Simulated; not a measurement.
## Geometry relaxation, with input and output: Mn$_{3}$HO$_{4}$ (part 1 of 3)

The run: geometry relaxation of Mn$_{3}$HO$_{4}$ (P-3m1, 8 atoms in the cell). Method and program: DFT PBE, scalar-relativistic, plane waves, PAW, spin-polarised.

The structure was made by a generator, so it may or may not be a known phase.

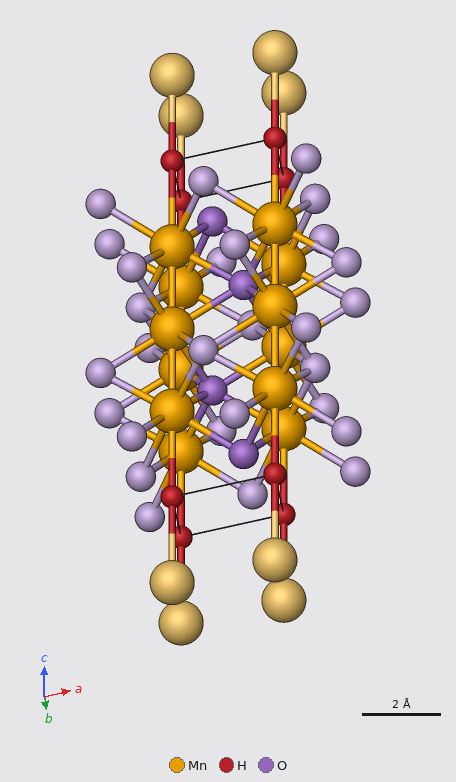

Figure 1. The structure as given in the input (ball-and-stick view of the cell of the calculation, seen at an oblique angle; neighbours outside the cell are drawn fainter). An atom can appear more than once, as a periodic image.

Results in brief

```json
{"quantity": "outcome", "value": "converged"}
{"quantity": "space group (tolerance 0.01 Å)", "value": "P-3m1 (164)"}
{"quantity": "electrons treated", "value": "70"}
{"quantity": "free energy", "value": "−13980.7205 eV"}
{"quantity": "Fermi energy", "value": "9.122 eV"}
{"quantity": "gap on the k-point mesh", "value": "none (metallic)"}
{"quantity": "net moment of the cell", "value": "11.85 μB"}
{"quantity": "integrated absolute moment", "value": "12.20 μB"}
{"quantity": "pressure", "value": "−0.15 GPa"}
{"quantity": "final volume", "value": "90.80 Å³"}
{"quantity": "largest force (length of the vector) at the end", "value": "0.020 eV/Å"}
{"quantity": "final cell", "value": "a = 3.228 Å, b = 3.228 Å, c = 10.064 Å, α = 90.00°, β = 90.00°, γ = 120.00°"}
{"quantity": "hardware", "value": "1 thread of Intel Xeon (Sapphire Rapids), 16 GiB of memory available, shared host"}
{"quantity": "wall time", "value": "1.9 min"}
{"quantity": "peak memory", "value": "0.48 GiB"}
```

The input
```yaml
crystal:
  lattice:
    - [3.20331872, 0.0, 0.0]
    - [-1.60165936, 2.77415539, 0.0]
    - [0.0, 0.0, 9.16353053]
  atoms:
    - { symbol: Mn, position: [0.0, 0.0, 0.5], spin: 4.0 }
    - { symbol: Mn, position: [0.0, 0.0, 0.255256], spin: 4.0 }
    - { symbol: Mn, position: [0.0, 0.0, 0.744744], spin: 4.0 }
    - { symbol: H, position: [0.0, 0.0, 0.0] }
    - { symbol: O, position: [0.33333333, 0.66666667, 0.877352] }
    - { symbol: O, position: [0.33333333, 0.66666667, 0.374098] }
    - { symbol: O, position: [0.66666667, 0.33333333, 0.122648] }
    - { symbol: O, position: [0.66666667, 0.33333333, 0.625902] }
basis:
  ecutwfc: 420
kpoints:
  mp_grid: { grid: [6, 6, 2] }
hamiltonian:
  xc: pbe
scf:
  occupations: { method: gaussian, width: 0.1 }
  lower_state_search: "off"
output:
  forces: true
  stress: true
  eigenvalues: true
  populations: true
magnetization:
  spin_polarized: true
relax:
  adjacent_minimum: "off"
  f_tol: 0.04
  max_steps: 70
  cell: { stress_tol: 0.4 }
```

Launched with:
```bash
dft run input.yaml --threads 1 --pin off --max-ram 2560MiB --backend cpu --events-out ev --progress --plain --runs-dir out
```

What the program printed
```
Engine: dft, x86_64-unknown-linux-gnu
Pseudopotentials: kind: paw
Pseudopotential: Mn, paw, valence charge 15, recommended cutoff 420 eV (normal), Mn.paw
Pseudopotential: H, paw, valence charge 1, recommended cutoff 420 eV (normal), H.paw
Pseudopotential: O, paw, valence charge 6, recommended cutoff 420 eV (normal), O.paw
Functional definition: PBE
  parameter kappa = 0.804
  parameter beta = 0.06672455060314922
  exchange = pbe_x(kappa = kappa, mu = beta*pi^2/3)
  correlation = pbe_c(beta = beta)
Crystal: 8 atoms, lattice volume = 81.432 Å³
Basis set: ecut = 420 eV, 1615 PW (Γ), exchange–correlation on 48×48×128 points (8 copies of the dense FFT grid, shifted against one another)
Bands: 50, of which v1, the nominal top of the filled ones, is band 35 counted from 1 (34 counted from 0)
Symmetry: 12 space group operations
Space group: P-3m1 (ITA 164), of the structure as read, at distance tolerance 4.3e-5 Å
Magnetic group: BNS 164.85 (UNI 1315), of the structure as read, at distance tolerance 4.3e-5 Å
k-points: 14 of 72
Non-local potential: Mn, projectors of the file, l = 0: 3, l = 1: 2, l = 2: 3, l = 3: 1
Non-local potential: H, projectors of the file, l = 0: 2, l = 1: 1
Non-local potential: O, projectors of the file, l = 0: 2, l = 1: 2, l = 2: 1
PAW form: soft (Blöchl's): semilocal exchange-correlation on the pseudo side does not see the compensation charge
PAW one-centre angular grid: Mn, 590 points (default); XC on 64 Gauss nodes
PAW one-centre angular grid: H, 110 points (default); XC on 64 Gauss nodes
PAW one-centre angular grid: O, 110 points (default); XC on 64 Gauss nodes
Initial density: superposition of atomic densities (chi_scale 0.1, normalization cell, long waves of neutral atoms (reshape's long-wave potential 2.42 eV rms, cloud 2.05 Å wide))
Starting moments: Σ|m| = 12 μB on 3 of 8 sites
Initial wavefunctions: pseudopotential atomic-orbital guess
Functional: x = pbe(κ = 0.804, μ = 0.2195149727645171), c = pbe(β = 0.06672455060314922)
SCF iter   1: F=—  HF=-13998.143264 eV  |F-HF|=—  |Δ(HF+E_count)|=         —  Δρ=4.08e-1 (↑2.15e-1 ↓4.08e-1)  dr2=5.11e2  dr2_m=1.19e1  M=5.723 μB ∫|m|=6.231 μB  β_m=0.30  ethr=3.10e-3  ⟨swp⟩=6.0  Hψ=4894  notcnv=0  defer=7
preconditioner: auto → Kerker (q_TF=auto, 2.660 Å⁻¹)  [metal: Δε(μ)=0.022 eV  Ē_g=10.405 eV  σ=0.100 eV  W_gap=0.12  n_scr=36 (ndim 8)  ℏωp=27.9 eV  f_vac=0.010  D(μ)=8.67/eV (n_scr^D=108)]
spin=Collinear: Kerker preconditioning applied to the charge; magnetization (m = ρ↑ − ρ↓) channel mixes plain (no charge-response kernel on spin).
SCF iter   2: F=—  HF=-13984.494883 eV  |F-HF|=—  |Δ(HF+E_count)|=    1.36e1  Δρ=1.71e-1 (↑1.71e-1 ↓1.15e-1)  dr2=7.30e1  dr2_m=1.80e0  M=10.990 μB ∫|m|=11.110 μB  β_m=0.30  ethr=3.10e-3  ⟨swp⟩=4.0  Hψ=3804  notcnv=0  defer=140
SCF iter   3: F=—  HF=-13977.753674 eV  |F-HF|=—  |Δ(HF+E_count)|=    6.74e0  Δρ=7.93e-2 (↑7.93e-2 ↓6.15e-2)  dr2=1.38e1  dr2_m=3.19e-1  M=11.188 μB ∫|m|=11.219 μB  β_m=0.30  ethr=3.10e-3  ⟨swp⟩=3.5  Hψ=3197  notcnv=0  defer=112
SCF iter   4: F=—  HF=-13976.577485 eV  |F-HF|=—  |Δ(HF+E_count)|=    1.18e0  Δρ=4.19e-2 (↑3.95e-2 ↓4.19e-2)  dr2=5.17e0  dr2_m=1.62e-1  M=11.775 μB ∫|m|=11.777 μB  β_m=0.30  ethr=3.10e-3  ⟨swp⟩=2.8  Hψ=2399  notcnv=0  defer=99
Mixer restart at iter 4: flushing history
spin-set hold released at iteration 4 (the charge has settled, or the pull on large starting moments outlasts its swing): the magnetisation degrees of freedom join the quasi-Newton model from the next iteration; the mixer history was flushed
SCF iter   5: F=—  HF=-13976.233327 eV  |F-HF|=—  |Δ(HF+E_count)|=   3.44e-1  Δρ=3.39e-2 (↑3.39e-2 ↓2.03e-2)  dr2=2.73e0  dr2_m=1.78e-1  M=11.430 μB ∫|m|=11.618 μB  β_m=0.30  ethr=3.10e-3  ⟨swp⟩=2.4  Hψ=2132  notcnv=0  defer=99
SCF iter   6: F=—  HF=-13976.178678 eV  |F-HF|=—  |Δ(HF+E_count)|=   5.46e-2  Δρ=2.00e-2 (↑1.61e-2 ↓2.00e-2)  dr2=9.36e-1  dr2_m=6.17e-2  M=11.690 μB ∫|m|=11.703 μB  β_m=0.34  ethr=3.10e-3  ⟨swp⟩=2.0  Hψ=1767  notcnv=0  defer=101
SCF iter   7: F=—  HF=-13976.181345 eV  |F-HF|=—  |Δ(HF+E_count)|=   2.67e-3  Δρ=1.36e-2 (↑1.29e-2 ↓1.36e-2)  dr2=3.50e-1  dr2_m=4.70e-2  M=11.694 μB ∫|m|=11.740 μB  β_m=0.24  ethr=1.34e-3  ⟨swp⟩=2.0  Hψ=1740  notcnv=0  defer=101
SCF iter   8: F=—  HF=-13976.192680 eV  |F-HF|=—  |Δ(HF+E_count)|=   1.13e-2  Δρ=7.92e-3 (↑5.37e-3 ↓7.92e-3)  dr2=8.51e-2  dr2_m=1.51e-2  M=11.769 μB ∫|m|=11.809 μB  β_m=0.46  ethr=4.99e-4  ⟨swp⟩=2.1  Hψ=1739  notcnv=0  defer=101
SCF iter   9: F=—  HF=-13976.210932 eV  |F-HF|=—  |Δ(HF+E_count)|=   1.83e-2  Δρ=2.19e-3 (↑1.60e-3 ↓2.19e-3)  dr2=1.14e-2  dr2_m=1.07e-3  M=11.841 μB ∫|m|=11.889 μB  β_m=0.58  ethr=1.22e-4  ⟨swp⟩=2.5  Hψ=2224  notcnv=0  defer=101
SCF iter  10: F=—  HF=-13976.213587 eV  |F-HF|=—  |Δ(HF+E_count)|=   2.65e-3  Δρ=8.88e-4 (↑8.88e-4 ↓5.17e-4)  dr2=1.48e-3  dr2_m=1.68e-4  M=11.870 μB ∫|m|=11.929 μB  β_m=0.79  ethr=1.64e-5  ⟨swp⟩=2.5  Hψ=1805  notcnv=0  defer=101
SCF iter  11: F=—  HF=-13976.214436 eV  |F-HF|=—  |Δ(HF+E_count)|=   8.49e-4  Δρ=5.29e-4 (↑5.29e-4 ↓5.05e-4)  dr2=6.11e-4  dr2_m=4.52e-5  M=11.881 μB ∫|m|=11.945 μB  β_m=0.70  ethr=2.11e-6  ⟨swp⟩=2.0  Hψ=1894  notcnv=0  defer=101
SCF iter  12: F=—  HF=-13976.214428 eV  |F-HF|=—  |Δ(HF+E_count)|=   7.09e-6  Δρ=4.00e-4 (↑4.00e-4 ↓1.49e-4)  dr2=2.22e-4  dr2_m=2.96e-5  M=11.887 μB ∫|m|=11.952 μB  β_m=0.85  ethr=8.73e-7  ⟨swp⟩=2.0  Hψ=1861  notcnv=0  defer=101
SCF iter  13: F=—  HF=-13976.214443 eV  |F-HF|=—  |Δ(HF+E_count)|=   1.47e-5  Δρ=2.02e-4 (↑2.02e-4 ↓1.18e-4)  dr2=9.22e-5  dr2_m=8.41e-6  M=11.887 μB ∫|m|=11.953 μB  β_m=0.93  ethr=3.17e-7  ⟨swp⟩=1.5  Hψ=1341  notcnv=0  defer=101
SCF iter  14: F=—  HF=-13976.214486 eV  |F-HF|=—  |Δ(HF+E_count)|=   4.33e-5  Δρ=1.09e-4 (↑1.09e-4 ↓4.01e-5)  dr2=1.46e-5  dr2_m=1.21e-6  M=11.887 μB ∫|m|=11.955 μB  β_m=0.81  ethr=1.32e-7  ⟨swp⟩=2.1  Hψ=1672  notcnv=0  defer=101
SCF iter  15: F=—  HF=-13976.214485 eV  |F-HF|=—  |Δ(HF+E_count)|=   9.39e-7  Δρ=7.61e-5 (↑7.61e-5 ↓4.08e-5)  dr2=1.07e-5  dr2_m=9.74e-7  M=11.888 μB ∫|m|=11.957 μB  β_m=0.76  ethr=2.08e-8  ⟨swp⟩=2.0  Hψ=1911  notcnv=0  defer=101
SCF iter  16: F=—  HF=-13976.214485 eV  |F-HF|=—  |Δ(HF+E_count)|=   3.54e-7  Δρ=2.79e-5 (↑2.79e-5 ↓1.34e-5)  dr2=4.54e-7  dr2_m=2.16e-7  M=11.888 μB ∫|m|=11.957 μB  β_m=0.87  ethr=1.52e-8  ⟨swp⟩=1.0  Hψ=1299  notcnv=0  defer=101
SCF iter  17: F=—  HF=-13976.214485 eV  |F-HF|=—  |Δ(HF+E_count)|=   2.05e-7  Δρ=1.03e-5 (↑1.03e-5 ↓7.08e-6)  dr2=1.76e-7  dr2_m=3.58e-8  M=11.888 μB ∫|m|=11.957 μB  β_m=0.88  ethr=6.48e-10  ⟨swp⟩=2.0  Hψ=1723  notcnv=0  defer=101
SCF iter  18: F=-13976.214485 eV  HF=-13976.214485 eV  |F-HF|=2.59e-8  |Δ(HF+E_count)|=   4.47e-8  Δρ=3.58e-6 (↑3.58e-6 ↓2.97e-6)  dr2=3.14e-8  dr2_m=1.63e-9  M=11.889 μB ∫|m|=11.958 μB  ethr=1.43e-10  ⟨swp⟩=10.5  Hψ=5402  notcnv=0
SCF 1 converged in 18 iterations: F = -13976.214485 eV  dr2 = 3.14e-8
  greatest PAW one-centre occupation: 1.004 electrons in one spin orbital (limit 2), on the Mn atom at site 0 (counted from 0), in its partial waves of l = 1
relax step   1: F+E_penalty+E_count = -13976.21448536 eV  Δ(F+E_penalty+E_count) = +0.000e0 eV  max|allowed force component| = 5.936e0 eV/Å  Δτ_max = 0.0000 Å  P = -6.044 GPa  Ω = 81.432 Å³  (18 SCF iters, dr2 threshold 1.00e-7 eV, accepted)
Crystal: 8 atoms, lattice volume = 75.527 Å³
Basis set: ecut = 420 eV, 1483 PW (Γ), exchange–correlation on 48×48×128 points (8 copies of the dense FFT grid, shifted against one another)
Initial density: handed on by an earlier stage of this run
Starting moments: Σ|m| = 12 μB on 3 of 8 sites; this step starts from the density that it was given
Initial wavefunctions: those handed on with the density
SCF iter   1: F=—  HF=-13978.683704 eV  |F-HF|=—  |Δ(HF+E_count)|=         —  Δρ=4.75e-2 (↑4.75e-2 ↓3.68e-2)  dr2=1.17e1  dr2_m=3.17e-1  M=11.090 μB ∫|m|=11.128 μB  β_m=0.30  ethr=3.10e-3  ⟨swp⟩=5.5  Hψ=5169  notcnv=0  defer=26
preconditioner: auto → Kerker (q_TF=auto, 2.694 Å⁻¹)  [metal: Δε(μ)=0.045 eV  Ē_g=11.176 eV  σ=0.100 eV  W_gap=0.24  n_scr=24 (ndim 8)  ℏωp=29.0 eV  f_vac=0.002  D(μ)=3.58/eV (n_scr^D=38)]
spin=Collinear: Kerker preconditioning applied to the charge; magnetization (m = ρ↑ − ρ↓) channel mixes plain (no charge-response kernel on spin).
SCF iter   2: F=—  HF=-13978.571111 eV  |F-HF|=—  |Δ(HF+E_count)|=   1.13e-1  Δρ=5.21e-2 (↑5.21e-2 ↓2.04e-2)  dr2=2.55e0  dr2_m=4.29e-1  M=11.052 μB ∫|m|=11.259 μB  β_m=0.26  ethr=3.10e-3  ⟨swp⟩=2.5  Hψ=2141  notcnv=0  defer=120
SCF iter   3: F=—  HF=-13978.386097 eV  |F-HF|=—  |Δ(HF+E_count)|=   1.85e-1  Δρ=1.94e-2 (↑1.66e-2 ↓1.94e-2)  dr2=9.85e-1  dr2_m=1.42e-1  M=11.086 μB ∫|m|=11.200 μB  β_m=0.25  ethr=3.10e-3  ⟨swp⟩=2.2  Hψ=1652  notcnv=0  defer=120
SCF iter   4: F=—  HF=-13978.370393 eV  |F-HF|=—  |Δ(HF+E_count)|=   1.57e-2  Δρ=1.50e-2 (↑1.50e-2 ↓1.10e-2)  dr2=5.29e-1  dr2_m=7.28e-2  M=11.041 μB ∫|m|=11.215 μB  β_m=0.25  ethr=1.41e-3  ⟨swp⟩=2.0  Hψ=1802  notcnv=0  defer=122
SCF iter   5: F=—  HF=-13978.347000 eV  |F-HF|=—  |Δ(HF+E_count)|=   2.34e-2  Δρ=4.75e-3 (↑2.94e-3 ↓4.75e-3)  dr2=1.36e-1  dr2_m=4.23e-3  M=11.031 μB ∫|m|=11.242 μB  β_m=0.34  ethr=7.56e-4  ⟨swp⟩=2.1  Hψ=1632  notcnv=0  defer=121
SCF iter   6: F=—  HF=-13978.341899 eV  |F-HF|=—  |Δ(HF+E_count)|=   5.10e-3  Δρ=2.47e-3 (↑2.47e-3 ↓2.19e-3)  dr2=2.22e-2  dr2_m=1.29e-3  M=11.020 μB ∫|m|=11.265 μB  β_m=0.55  ethr=1.94e-4  ⟨swp⟩=1.4  Hψ=1376  notcnv=0  defer=120
SCF iter   7: F=—  HF=-13978.341592 eV  |F-HF|=—  |Δ(HF+E_count)|=   3.07e-4  Δρ=1.75e-3 (↑1.75e-3 ↓6.14e-4)  dr2=1.08e-2  dr2_m=3.74e-4  M=11.014 μB ∫|m|=11.280 μB  β_m=0.52  ethr=3.17e-5  ⟨swp⟩=2.2  Hψ=1917  notcnv=0  defer=115
SCF iter   8: F=—  HF=-13978.341273 eV  |F-HF|=—  |Δ(HF+E_count)|=   3.20e-4  Δρ=1.18e-3 (↑1.18e-3 ↓4.26e-4)  dr2=4.65e-3  dr2_m=2.33e-4  M=11.012 μB ∫|m|=11.285 μB  β_m=0.60  ethr=1.54e-5  ⟨swp⟩=1.0  Hψ=1336  notcnv=0  defer=115
SCF iter   9: F=—  HF=-13978.341183 eV  |F-HF|=—  |Δ(HF+E_count)|=   8.96e-5  Δρ=6.07e-4 (↑6.07e-4 ↓1.57e-4)  dr2=6.14e-4  dr2_m=7.20e-5  M=11.011 μB ∫|m|=11.291 μB  β_m=0.64  ethr=6.65e-6  ⟨swp⟩=1.0  Hψ=1285  notcnv=0  defer=115
SCF iter  10: F=—  HF=-13978.341191 eV  |F-HF|=—  |Δ(HF+E_count)|=   7.65e-6  Δρ=1.67e-4 (↑1.67e-4 ↓9.80e-5)  dr2=5.17e-5  dr2_m=5.72e-6  M=11.012 μB ∫|m|=11.292 μB  β_m=0.78  ethr=8.77e-7  ⟨swp⟩=1.1  Hψ=1348  notcnv=0  defer=115
SCF iter  11: F=—  HF=-13978.341206 eV  |F-HF|=—  |Δ(HF+E_count)|=   1.54e-5  Δρ=4.53e-5 (↑4.53e-5 ↓2.89e-5)  dr2=3.15e-6  dr2_m=4.77e-7  M=11.012 μB ∫|m|=11.292 μB  β_m=0.81  ethr=7.38e-8  ⟨swp⟩=2.5  Hψ=2120  notcnv=0  defer=115
SCF iter  12: F=—  HF=-13978.341207 eV  |F-HF|=—  |Δ(HF+E_count)|=   1.26e-6  Δρ=3.79e-5 (↑3.79e-5 ↓1.84e-5)  dr2=2.59e-6  dr2_m=2.15e-7  M=11.012 μB ∫|m|=11.292 μB  β_m=0.82  ethr=1.14e-9  ⟨swp⟩=10.3  Hψ=6506  notcnv=0
SCF iter  13: F=—  HF=-13978.341208 eV  |F-HF|=—  |Δ(HF+E_count)|=   4.18e-7  Δρ=4.75e-5 (↑4.75e-5 ↓2.54e-5)  dr2=4.81e-6  dr2_m=1.90e-7  M=11.012 μB ∫|m|=11.292 μB  β_m=0.61  ethr=3.70e-9  ⟨swp⟩=2.0  Hψ=1789  notcnv=0
SCF iter  14: F=-13978.341207 eV  HF=-13978.341208 eV  |F-HF|=2.67e-7  |Δ(HF+E_count)|=   2.07e-7  Δρ=1.11e-5 (↑1.11e-5 ↓8.96e-6)  dr2=3.37e-7  dr2_m=1.99e-8  M=11.012 μB ∫|m|=11.292 μB  ethr=1.14e-9  ⟨swp⟩=3.6  Hψ=4296  notcnv=0
SCF 2 converged in 14 iterations: F = -13978.341207 eV  dr2 = 3.37e-7
```
